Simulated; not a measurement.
# BSiNH (sextet): one geometry, many settings

What do other methods and options give for BSiNH (sextet) at this geometry, and how long do they take?

Computed with an electronic-structure code, Gaussian basis. Level: the settings change from run to run.

18 further runs of the same task are left out: 8 that didn't finish, 10 set aside as unsound or not needed. Runs told in other sessions of the task aren't counted.

**1. The geometry**

The geometry is a PBE0/def2-TZVP stationary point (not a proven minimum) of the parent state, kept for this charge and spin.

4 atoms, charge 0, spin multiplicity 6.

Atoms are counted from 1 here; the program's logs count them from 0.

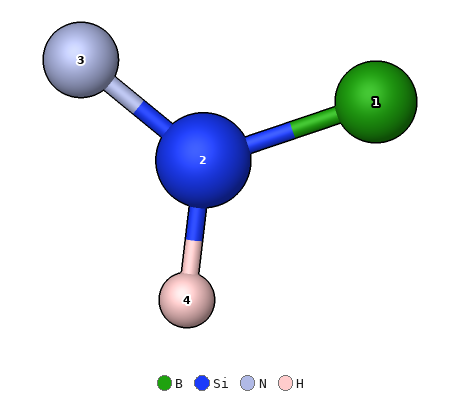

The structure; boron green, silicon blue, nitrogen light blue, hydrogen pink; atoms are numbered from 1 in the order of the file.

**2. CCSD on ROHF/STO-3G**

File in.yaml:

```yaml
crystal:
  periodic: [false, false, false]
  atoms:
    - {symbol: B, position_ang: [0.000000, -0.564500, 1.717940]}
    - {symbol: Si, position_ang: [0.000000, 0.370053, 0.040934]}
    - {symbol: N, position_ang: [0.000000, -0.439646, -1.417676]}
    - {symbol: H, position_ang: [0.000000, 1.852957, 0.133591]}
basis:
  gaussian: {orbitals: STO-3G}
magnetization: {spin_polarized: false, initial_magnetization: 5}
correlation: {method: ccsd, electrons: valence}
scf: {omitted_lower_state_checks: [cluster_reference]}
output: {forces: true}
```

Run with:

```
$ dft run in.yaml --threads 1 --pin off --events-out ev --progress --plain --max-ram 2393MiB
```

Standard output (excerpt; [...] marks lines left out):

```text
Functional definition: HF
  name "HF"
  cite "Fock, Z. Phys. 61, 126 (1930) doi:10.1007/BF01340294"
  parent pbe
[...]
236 factors; integrals over basis functions are off by at most 4.2e-5 eV
[...]
mean field -9905.26624898 eV, -364.0118206192 hartree, gradient 1.9e-6 eV, S^2 8.750000; 5 other end points of the search recorded, 0 dependent functions left out
7 core orbitals not correlated: weight in the atoms' cores, before any rotation towards them, 0.999 or more for the frozen orbitals, at most 0.000 for the correlated occupied ones
reference -9905.26624898 eV, -364.0118206192 hartree; 9, 4 occupied and 4, 9 virtual orbitals, 236 factors
second order -1.38920927 eV of doubles, -0.05170986 eV of singles
cycle   1  -1.87523511 eV  change   -4.3e-1 eV  update   7.1e-2
[...]
cycle  17  -2.22641620 eV  change   -7.5e-7 eV  update   3.8e-7
[...]
Total energy: -9907.49266517 eV, -364.0936399053 hartree
Atom 0 at     0.000000    -0.564500     1.717940 Å, force    -0.000000     0.747319    -1.553236 eV/Å
Atom 1 at     0.000000     0.370053     0.040934 Å, force    -0.000000     3.267742     9.869752 eV/Å
Atom 2 at     0.000000    -0.439646    -1.417676 Å, force    -0.000000    -3.480545    -7.485593 eV/Å
Atom 3 at     0.000000     1.852957     0.133591 Å, force    -0.000000    -0.534516    -0.830922 eV/Å
Dipole moment:     0.000000     0.253601    -0.026706 e Å
Checks for a lower state left out: cluster_reference
```

It took 0.36 s on 1 thread of Arm Neoverse V2, shared host.

From the report: correlation -2.2264 eV; T1 0.025; largest double amplitude 0.07.

**3. MP2 on UHF/cc-pVDZ**

File in.yaml:

```yaml
crystal:
  periodic: [false, false, false]
  atoms:
    - {symbol: B, position_ang: [0.000000, -0.564500, 1.717940]}
    - {symbol: Si, position_ang: [0.000000, 0.370053, 0.040934]}
    - {symbol: N, position_ang: [0.000000, -0.439646, -1.417676]}
    - {symbol: H, position_ang: [0.000000, 1.852957, 0.133591]}
basis:
  gaussian: {orbitals: cc-pVDZ}
magnetization: {spin_polarized: true, initial_magnetization: 5}
correlation: {method: mp2, electrons: all}
```

Same command.

Standard output:

```text
Functional definition: HF
  name "HF"
  cite "Fock, Z. Phys. 61, 126 (1930) doi:10.1007/BF01340294"
  parent pbe
  exchange = exact_x
  correlation = 0
496 factors; integrals over basis functions are off by at most 1.0e-3 eV
mean field evaluation 1: about -10022.5027 eV, gradient 1.1e1 eV
mean field evaluation 2: about -10022.5979 eV, gradient 1.1e1 eV
mean field evaluation 4: about -10024.7623 eV, gradient 2.5e0 eV
mean field evaluation 8: about -10024.9917 eV, gradient 3.9e-1 eV
mean field evaluation 16: about -10025.0070 eV, gradient 1.0e-5 eV
mean field -10025.00703694 eV, -368.4122134135 hartree, gradient 1.8e-6 eV, S^2 8.764885; 2 other end points of the search recorded, 0 dependent functions left out
reference -10025.00703694 eV, -368.4122134135 hartree; 16, 11 occupied and 35, 40 virtual orbitals, 496 factors
second order -5.89974612 eV of doubles, -0.00000000 eV of singles
Total energy: -10030.90678305 eV, -368.6290250843 hartree
```

Run time: 0.54 s. Hardware: 1 thread of Arm Neoverse V2, shared host.

From the report: ⟨S²⟩ of the determinant 8.765 (pure sextet: 8.75).

**4. NEVPT2(5,7)/6-31G**

Changes to in.yaml since step 3:

```diff
@@ -8,4 +8,6 @@
 basis:
-  gaussian: {orbitals: cc-pVDZ}
-magnetization: {spin_polarized: true, initial_magnetization: 5}
-correlation: {method: mp2, electrons: all}
+  gaussian: {orbitals: 6-31G}
+magnetization: {spin_polarized: false, initial_magnetization: 5}
+correlation: {method: sc_nevpt2, electrons: valence, active_space: {window: {electrons: 5, orbitals: 7}}}
+scf: {lower_state_search: light}
+output: {forces: true}
```

Launched as before.

Standard output (excerpt; [...] marks lines left out):

```text
Functional definition: HF
  name "HF"
  cite "Fock, Z. Phys. 61, 126 (1930) doi:10.1007/BF01340294"
  parent pbe
[...]
430 factors; integrals over basis functions are off by at most 2.0e-4 eV
[...]
mean field -10022.20953974 eV, -368.3094072877 hartree, gradient 4.6e-6 eV, S^2 8.750000; 2 other end points of the search recorded, 0 dependent functions left out
reference -10022.20953974 eV, -368.3094072877 hartree; 16, 11 occupied and 17, 22 virtual orbitals, 430 factors
state -10022.33140547 eV, -368.3138857706 hartree
state -10022.33140547 eV, -368.3138857706 hartree; corrected -10025.41023467 eV, -368.4270306571 hartree
[...]
Total energy: -10025.41023467 eV, -368.4270306571 hartree
Atom 0 at     0.000000    -0.564500     1.717940 Å, force     0.000000    -0.019805    -0.095159 eV/Å
Atom 1 at     0.000000     0.370053     0.040934 Å, force    -0.000001     2.789902     7.824276 eV/Å
Atom 2 at     0.000000    -0.439646    -1.417676 Å, force     0.000000    -3.154287    -6.968440 eV/Å
Atom 3 at     0.000000     1.852957     0.133591 Å, force     0.000000     0.384190    -0.760677 eV/Å
Dipole moment:    -0.000000     0.390814    -0.055774 e Å
```

It took 1 s on 1 thread of Arm Neoverse V2, shared host.

From the report: 12 determinants; active occupations 1.00, 1.00, 1.00, 0.99, 0.99, 0.01, 0.01.

**5. CCSD on UHF/cc-pVDZ**

File in.yaml:

```yaml
crystal:
  periodic: [false, false, false]
  atoms:
    - {symbol: B, position_ang: [0.000000, -0.564500, 1.717940]}
    - {symbol: Si, position_ang: [0.000000, 0.370053, 0.040934]}
    - {symbol: N, position_ang: [0.000000, -0.439646, -1.417676]}
    - {symbol: H, position_ang: [0.000000, 1.852957, 0.133591]}
basis:
  gaussian: {orbitals: cc-pVDZ}
magnetization: {spin_polarized: true, initial_magnetization: 5}
correlation: {method: ccsd, electrons: valence, diis_vectors: 1}
scf: {omitted_lower_state_checks: [cluster_reference]}
```

Launched as before.

Standard output (excerpt; [...] marks lines left out):

```text
Functional definition: HF
  name "HF"
  cite "Fock, Z. Phys. 61, 126 (1930) doi:10.1007/BF01340294"
  parent pbe
[...]
496 factors; integrals over basis functions are off by at most 1.0e-3 eV
[...]
mean field -10025.00703694 eV, -368.4122134135 hartree, gradient 1.8e-6 eV, S^2 8.764885; 2 other end points of the search recorded, 0 dependent functions left out
7 core orbitals not correlated: weight in the atoms' cores, before any rotation towards them, 1.000 or more for the frozen orbitals, at most 0.000 for the correlated occupied ones
reference -10025.00703694 eV, -368.4122134135 hartree; 9, 4 occupied and 35, 40 virtual orbitals, 496 factors
second order -5.61572728 eV of doubles, -0.00000000 eV of singles
cycle   1  -6.42767405 eV  change   -8.1e-1 eV  update   7.6e-2
[...]
cycle  24  -6.78496407 eV  change   -1.9e-6 eV  update   1.3e-5
Total energy: -10031.79200101 eV, -368.6615562442 hartree
Checks for a lower state left out: cluster_reference
```

Run time: 1.3 s. Hardware: 1 thread of Arm Neoverse V2, shared host.

From the report: ⟨S²⟩ of the determinant 8.765 (pure sextet: 8.75); correlation -6.7850 eV; T1 0.023; largest double amplitude 0.04.

**6. HF (ROHF)/cc-pVDZ**

Changes to in.yaml since step 5:

```diff
@@ -9,4 +9,4 @@
   gaussian: {orbitals: cc-pVDZ}
-magnetization: {spin_polarized: true, initial_magnetization: 5}
-correlation: {method: ccsd, electrons: valence, diis_vectors: 1}
-scf: {omitted_lower_state_checks: [cluster_reference]}
+magnetization: {spin_polarized: false, initial_magnetization: 5}
+hamiltonian: {xc: hf}
+output: {orbitals: {seedname: orbitals}}
```

Launched as before.

Standard output:

```text
Functional definition: HF
  name "HF"
  cite "Fock, Z. Phys. 61, 126 (1930) doi:10.1007/BF01340294"
  parent pbe
  exchange = exact_x
  correlation = 0
496 factors; integrals over basis functions are off by at most 1.0e-3 eV
mean field evaluation 1: about -10022.3464 eV, gradient 1.3e1 eV
mean field evaluation 2: about -10022.4221 eV, gradient 1.3e1 eV
mean field evaluation 4: about -10024.6380 eV, gradient 2.8e0 eV
mean field evaluation 8: about -10024.7978 eV, gradient 5.4e-1 eV
mean field evaluation 16: about -10024.8121 eV, gradient 1.9e-4 eV
mean field evaluation 32: about -10024.8078 eV, gradient 2.1e-1 eV
mean field evaluation 64: about -10024.8089 eV, gradient 2.1e-1 eV
mean field -10024.81206558 eV, -368.4050483483 hartree, gradient 2.6e-5 eV, S^2 8.750000; 0 other end points of the search recorded, 0 dependent functions left out
reference -10024.81206558 eV, -368.4050483483 hartree; 16, 11 occupied and 35, 40 virtual orbitals, 496 factors
Total energy: -10024.81206558 eV, -368.4050483483 hartree
```

It took 0.63 s on 1 thread of Arm Neoverse V2, shared host.

**7. MP2 on ROHF/cc-pVDZ**

Changes to in.yaml since step 6:

```diff
@@ -10,3 +10,3 @@
 magnetization: {spin_polarized: false, initial_magnetization: 5}
-hamiltonian: {xc: hf}
-output: {orbitals: {seedname: orbitals}}
+hamiltonian: {pseudopotentials: {relativity: scalar}}
+correlation: {method: mp2, electrons: outside_noble_gas}
```

Same command.

Standard output (excerpt; [...] marks lines left out):

```text
Functional definition: HF
  name "HF"
  cite "Fock, Z. Phys. 61, 126 (1930) doi:10.1007/BF01340294"
  parent pbe
[...]
496 factors; integrals over basis functions are off by at most 1.0e-3 eV
[...]
mean field -10040.49881954 eV, -368.9815259234 hartree, gradient 2.8e-6 eV, S^2 8.750000; 4 other end points of the search recorded, 0 dependent functions left out
[...]
7 core orbitals not correlated: weight in the atoms' cores, before any rotation towards them, 1.000 or more for the frozen orbitals, at most 0.000 for the correlated occupied ones
reference -10040.49881954 eV, -368.9815259234 hartree; 9, 4 occupied and 35, 40 virtual orbitals, 496 factors
second order -5.70418112 eV of doubles, -0.12616648 eV of singles
Total energy: -10046.32916714 eV, -369.1957872460 hartree
Relativity: scalar
```

It took 0.87 s on 1 thread of Arm Neoverse V2, shared host.

**8. All runs side by side**

Where basis and cores are those of an earlier UCCSDT(Q)/cc-pVDZ run (-10032.0542 eV), and the records show the same count of frozen orbitals and kind of state, the miss against it is given; a blank cell means that this couldn't be shown.

```csv
level,correlated,functions,energy (eV),from UCCSDT(Q) (meV),time
CCSD on ROHF/STO-3G,valence,20,-9907.4927,,0.36 s
MP2 on UHF/cc-pVDZ,all,51,-10030.9068,,0.54 s
"NEVPT2(5,7)/6-31G",valence,33,-10025.4102,,1 s
CCSD on UHF/cc-pVDZ,valence,51,-10031.7920,262.2,1.3 s
HF (ROHF)/cc-pVDZ,,51,-10024.8121,7242.2,0.63 s
MP2 on ROHF/cc-pVDZ (relativity set),outside noble gas,51,-10046.3292,,0.87 s
```

**9. What came out**

```
quantity                        value
    runs                            6
quickest  CCSD on ROHF/STO-3G, 0.36 s
 slowest   CCSD on UHF/cc-pVDZ, 1.3 s
```

In words: Total energies in different bases, with other cores or another treatment of relativity can't be set against each other. CCSD on UHF/cc-pVDZ took 4 times as long as CCSD on ROHF/STO-3G; the jobs differ in more than the method. Hartree-Fock, CASSCF and CASCI lack dynamic correlation by design.
